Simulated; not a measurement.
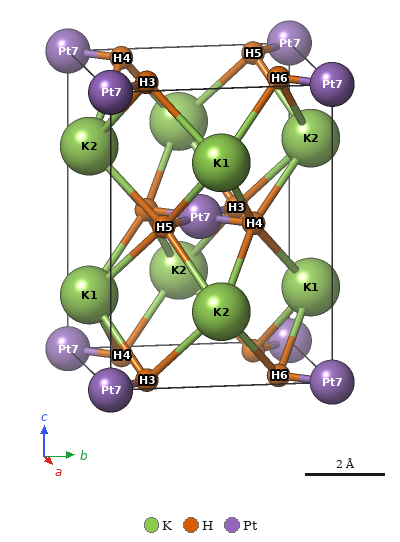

The structure (ball-and-stick view of the cell 2 times as large as that of the calculation, set on its symmetry axes, seen slightly off an axis; atoms are numbered from 1 in the order of the input). An atom can appear more than once, as a periodic image.

## K$_{2}$PtH$_{4}$: a changed input and its effect

System: K$_{2}$PtH$_{4}$ (I4/mmm, 7 atoms in the cell).
Method of the first run: DFT r2SCAN, scalar-relativistic, plane waves, PAW, no spin polarisation.

The structure derives from a Materials Project entry. Text and figures count atoms from 1; the logs count them from 0 in places.

### The input, the first run
```yaml
crystal:
  lattice:
    - [-2.87456018, 2.87456018, 3.86118883]
    - [2.87456018, -2.87456018, 3.86118883]
    - [2.87456018, 2.87456018, -3.86118883]
  atoms:
    - { symbol: K, position: [0.25, 0.75, 0.5] }
    - { symbol: K, position: [0.75, 0.25, 0.5] }
    - { symbol: H, position: [0.20278805, 0.79721195, 0.0] }
    - { symbol: H, position: [0.20278805, 0.20278805, 0.4055761] }
    - { symbol: H, position: [0.79721195, 0.20278805, 0.0] }
    - { symbol: H, position: [0.79721195, 0.79721195, 0.5944239] }
    - { symbol: Pt, position: [0.0, 0.0, 0.0] }
basis:
  ecutwfc: 500
  fft_grid_basis: typed
kpoints:
  mp_grid: { grid: [8, 8, 8] }
hamiltonian:
  xc: r2scan
  pseudopotentials: { kind: paw }
scf:
  occupations: { method: gaussian, width: 0.05 }
output:
  forces: true
  stress: true
  eigenvalues: true
  bader: true
  write_density: true
  volumetric_format: npy
  elf: true
```

Launched with:
```bash
dft run input.yaml --threads 2 --pin off --max-ram 4096MiB --backend cpu --events-out ev --progress --plain --runs-dir out
```

Hardware: 2 threads of Arm Neoverse N1, 98 GiB of memory available, shared host.

### Output, shortened to warnings, some set-up lines, iterations and results (the first run)
```
Basis set: ecut = 500 eV, 3231 PW (Γ), exchange–correlation on 180×180×180 points (64 copies of the dense FFT grid, shifted against one another)
Symmetry: 16 space group operations
k-points: 59 of 512
Initial density: superposition of atomic densities (neutral atoms: chi_scale 0, normalization atom), corrected by the library's trained network
[...]
SCF iter   1: F=—  HF=-15688.975940 eV  |F-HF|=—  |Δ(HF+E_count)|=         —  Δρ=5.14e-3  dr2=4.47e-2  dr2_τ=7.29e-2  ethr=1.77e-3  ⟨swp⟩=6.7  Hψ=7745  notcnv=0  defer=8
SCF iter   2: F=—  HF=-15688.960917 eV  |F-HF|=—  |Δ(HF+E_count)|=   1.50e-2  Δρ=2.53e-3  dr2=4.65e-3  dr2_τ=2.67e-3  ethr=1.12e-4  ⟨swp⟩=3.7  Hψ=3521  notcnv=0  defer=129
SCF iter   3: F=—  HF=-15688.960954 eV  |F-HF|=—  |Δ(HF+E_count)|=   3.68e-5  Δρ=1.29e-3  dr2=1.08e-3  dr2_τ=6.25e-5  ethr=1.16e-5  ⟨swp⟩=2.0  Hψ=1879  notcnv=0  defer=129
SCF iter   4: F=—  HF=-15688.961048 eV  |F-HF|=—  |Δ(HF+E_count)|=   9.48e-5  Δρ=1.49e-4  dr2=3.24e-5  dr2_τ=4.52e-6  ethr=2.70e-6  ⟨swp⟩=2.4  Hψ=2309  notcnv=0  defer=129
SCF iter   5: F=—  HF=-15688.961189 eV  |F-HF|=—  |Δ(HF+E_count)|=   1.41e-4  Δρ=4.48e-5  dr2=4.49e-6  dr2_τ=1.97e-7  ethr=8.11e-8  ⟨swp⟩=2.6  Hψ=2548  notcnv=0  defer=129
SCF iter   6: F=—  HF=-15688.961193 eV  |F-HF|=—  |Δ(HF+E_count)|=   3.28e-6  Δρ=1.01e-5  dr2=1.94e-7  dr2_τ=1.26e-8  ethr=1.12e-8  ⟨swp⟩=2.9  Hψ=2621  notcnv=0  defer=129
SCF iter   7: F=-15688.961193 eV  HF=-15688.961193 eV  |F-HF|=1.21e-8  |Δ(HF+E_count)|=   2.32e-7  Δρ=2.72e-6  dr2=1.30e-8  dr2_τ=1.51e-9  ethr=2.50e-10  ⟨swp⟩=9.6  Hψ=7648  …
SCF 1 converged in 7 iterations: F = -15688.961193 eV  dr2 = 1.30e-8
SCF converged after 7 iterations
Free energy (F): -15688.961193 eV
Harris-Foulkes:  -15688.961193 eV  (|F-HF|=1.21e-8)
Internal energy: -15688.961193 eV  (E = F + TS)
E sigma→0 (E₀):  -15688.961193 eV
Fermi energy:    3.800730 eV
--- Per-component energies (eV) ---
  E_band       = -706.070024
  E_kinetic    = 1202.334756
  E_local      = -4633.571041  (includes V_loc(G=0)·N_el)
  E_nonlocal   = 230.284737
  E_hartree    = 1781.333633
  E_xc         = -556.025211
  E_vxc        = -764.372417  (∫ρ·V_xc dr)
  E_paw        = -11057.293551  (= ΣΔE_a)
  E_vpaw       = -350.702485  (= ΣTr[D̂ρ^β])
  E_aug_tail   = -0.001441  (compensation charges beyond the density's cutoff)
  E_vtau       = 47.290517  (kinetic-family band-sum trace: ∫τ·v_τ [+ j·A + Jᵃ·Aᵃ] dr)
  E_ewald      = -2655.399211
  E_core_change = -0.623865  (= ΣΔE_core)
  E_smearing   = -0.000000  (= −TS)
  E_closure    = 0.000000  (closes the sum)
  Σ components = -15688.961193   (vs F -15688.961193, Δ=0.00e0)
--- Forces (eV/Å), atoms counted from 1 ---
  atom   1  K     -0.00000000    -0.00000000     0.00000000
  atom   2  K      0.00000000    -0.00000000     0.00000000
  atom   3  H      0.00606545    -0.00606545    -0.00000000
  atom   4  H     -0.00606545    -0.00606545     0.00000000
  atom   5  H     -0.00606545     0.00606545    -0.00000000
  atom   6  H      0.00606545     0.00606545     0.00000000
  atom   7  Pt    -0.00000000     0.00000000     0.00000000
  max |Σ_I F_I| component: 1.73e-18 eV/Å
--- Stress (GPa, compression-positive) ---
       -0.079373      -0.000000      -0.000000
       -0.000000      -0.079373      -0.000000
        0.000000      -0.000000      -0.063701
  P = ⅓ Tr σ = -0.0741 GPa (-0.741 kbar)
--- Bader charges: 7 sites ---
  site symbol  charge [e]  shift [e]
     0      K      0.8224     0.0000
     1      K      0.8224     0.0000
     2      H     -0.3499     0.0004
     3      H     -0.3499     0.0004
     4      H     -0.3499     0.0004
     5      H     -0.3499     0.0004
     6     Pt     -0.2453     0.0017
  estimated error of the sums over rays = 6.2e-4 e
```

The input of the second run differs as follows (lines with − go, lines with + come):
```diff
-    - { symbol: Pt, position: [0.0, 0.0, 0.0] }
+    - { symbol: Pt, position: [-0.0006213055, 0.0086518554, 0.0080796857] }
-  elf: true
```

Predict how the results change.

With the same functional and potentials, the second run lies 4.9 meV per atom higher. The largest force goes from 0.009 to 1.367 eV/Å. The number of SCF iterations is the same. The irreducible k-points go from 59 to 260. On the same kind of shared host the second run took about 2.4 times as long.

### Output, shortened to warnings, some set-up lines, iterations and results (the second run)
```
Basis set: ecut = 500 eV, 3231 PW (Γ), exchange–correlation on 180×180×180 points (64 copies of the dense FFT grid, shifted against one another)
Symmetry: 1 space group operations
k-points: 260 of 512 (time reversal used)
Initial density: superposition of atomic densities (neutral atoms: chi_scale 0, normalization atom), corrected by the library's trained network
[...]
SCF iter   1: F=—  HF=-15688.942129 eV  |F-HF|=—  |Δ(HF+E_count)|=         —  Δρ=5.14e-3  dr2=4.46e-2  dr2_τ=7.33e-2  ethr=1.77e-3  ⟨swp⟩=6.7  Hψ=34201  notcnv=0  defer=22
SCF iter   2: F=—  HF=-15688.926735 eV  |F-HF|=—  |Δ(HF+E_count)|=   1.54e-2  Δρ=2.53e-3  dr2=4.61e-3  dr2_τ=2.65e-3  ethr=1.11e-4  ⟨swp⟩=3.7  Hψ=15515  notcnv=0  defer=544
SCF iter   3: F=—  HF=-15688.926792 eV  |F-HF|=—  |Δ(HF+E_count)|=   5.67e-5  Δρ=1.29e-3  dr2=1.07e-3  dr2_τ=6.26e-5  ethr=1.15e-5  ⟨swp⟩=2.0  Hψ=8307  notcnv=0  defer=284
SCF iter   4: F=—  HF=-15688.926901 eV  |F-HF|=—  |Δ(HF+E_count)|=   1.09e-4  Δρ=1.51e-4  dr2=3.29e-5  dr2_τ=4.61e-6  ethr=2.68e-6  ⟨swp⟩=2.5  Hψ=10249  notcnv=0  defer=284
SCF iter   5: F=—  HF=-15688.927038 eV  |F-HF|=—  |Δ(HF+E_count)|=   1.38e-4  Δρ=4.50e-5  dr2=4.51e-6  dr2_τ=2.02e-7  ethr=8.23e-8  ⟨swp⟩=2.6  Hψ=11557  notcnv=0  defer=284
SCF iter   6: F=—  HF=-15688.927041 eV  |F-HF|=—  |Δ(HF+E_count)|=   3.31e-6  Δρ=1.04e-5  dr2=2.05e-7  dr2_τ=1.55e-8  ethr=1.13e-8  ⟨swp⟩=3.0  Hψ=11690  notcnv=0  defer=284
SCF iter   7: F=-15688.927042 eV  HF=-15688.927042 eV  |F-HF|=1.48e-8  |Δ(HF+E_count)|=   2.31e-7  Δρ=2.96e-6  dr2=1.84e-8  dr2_τ=1.99e-9  ethr=2.50e-10  ⟨swp⟩=8.8  Hψ=29972  …
SCF 1 converged in 7 iterations: F = -15688.927042 eV  dr2 = 1.84e-8
SCF converged after 7 iterations
Free energy (F): -15688.927042 eV
Harris-Foulkes:  -15688.927042 eV  (|F-HF|=1.48e-8)
Internal energy: -15688.927042 eV  (E = F + TS)
E sigma→0 (E₀):  -15688.927042 eV
Fermi energy:    3.800640 eV
--- Per-component energies (eV) ---
  E_band       = -706.140877
  E_kinetic    = 1202.424616
  E_local      = -4634.312607  (includes V_loc(G=0)·N_el)
  E_nonlocal   = 230.317569
  E_hartree    = 1781.635925
  E_xc         = -556.037967
  E_vxc        = -764.391301  (∫ρ·V_xc dr)
  E_paw        = -11057.317685  (= ΣΔE_a)
  E_vpaw       = -350.741540  (= ΣTr[D̂ρ^β])
  E_aug_tail   = -0.001464  (compensation charges beyond the density's cutoff)
  E_vtau       = 47.292052  (kinetic-family band-sum trace: ∫τ·v_τ [+ j·A + Jᵃ·Aᵃ] dr)
  E_ewald      = -2655.011564
  E_core_change = -0.623865  (= ΣΔE_core)
  E_smearing   = -0.000000  (= −TS)
  E_closure    = -0.000000  (closes the sum)
  Σ components = -15688.927042   (vs F -15688.927042, Δ=0.00e0)
--- Forces (eV/Å), atoms counted from 1 ---
  atom   1  K      0.02881550    -0.00197253     0.00070284
  atom   2  K      0.02883746    -0.00197127    -0.00098499
  atom   3  H      0.32020682    -0.19316813    -0.00047448
  atom   4  H      0.32440810     0.19107732    -0.00040665
  atom   5  H      0.35995369    -0.24492252    -0.00040022
  atom   6  H      0.30112173     0.15584195    -0.00047112
  atom   7  Pt    -1.36351106     0.09512414     0.00203365
  max |Σ_I F_I| component: 1.68e-4 eV/Å
--- Stress (GPa, compression-positive) ---
       -0.010480      -0.018432       0.000248
       -0.018432       0.092759      -0.000018
        0.000248      -0.000018      -0.047625
  P = ⅓ Tr σ = 0.0116 GPa (0.116 kbar)
--- Bader charges: 7 sites ---
  site symbol  charge [e]  shift [e]
     0      K      0.8222     0.0000
     1      K      0.8222     0.0000
     2      H     -0.3676     0.0002
     3      H     -0.3341     0.0011
     4      H     -0.3317     0.0011
     5      H     -0.3653     0.0002
     6     Pt     -0.2458     0.0018
  estimated error of the sums over rays = 6.5e-4 e
```

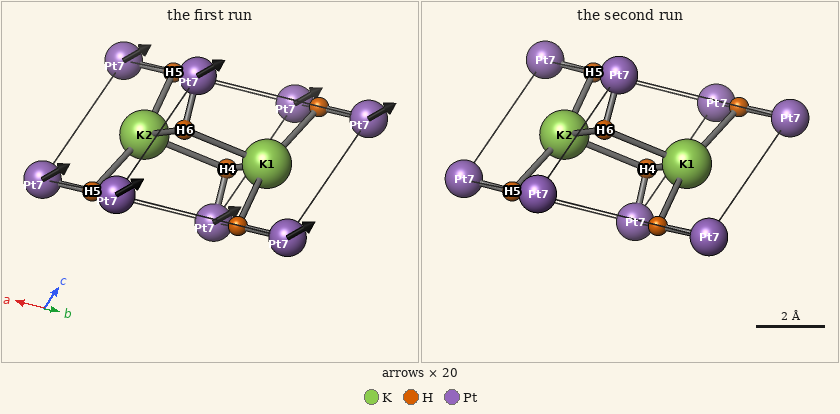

The two input geometries at one scale (ball-and-stick view of the cell of the calculation, seen at an oblique angle). The black arrows on the first give the shifts of the atoms relative to the cell, magnified 20 times. The atom that moves furthest is the Pt atom (0.050 Å). H and K stay in place. The cell stays as it was. Among the contacts that change: H–Pt 1.649 → 1.687 Å, H–Pt 1.649 → 1.611 Å.

### The two runs side by side

| quantity | the first run | the second run |
| --- | --- | --- |
| outcome | converged | converged |
| free energy per atom (eV) | −2241.2802 | −2241.2753 |
| gap on the mesh (eV) | 3.02 | 3.02 |
| pressure (GPa) | −0.07 | 0.01 |
| largest force (eV/Å) | 0.009 | 1.367 |
| SCF iterations | 7 | 7 |
| irreducible k-points | 59 | 260 |
| plane waves at Γ | 3231 | 3231 |
| wall time (shared host) | 72 s | 2.9 min |

For both runs: Spin–orbit coupling is left out, which matters for Pt.
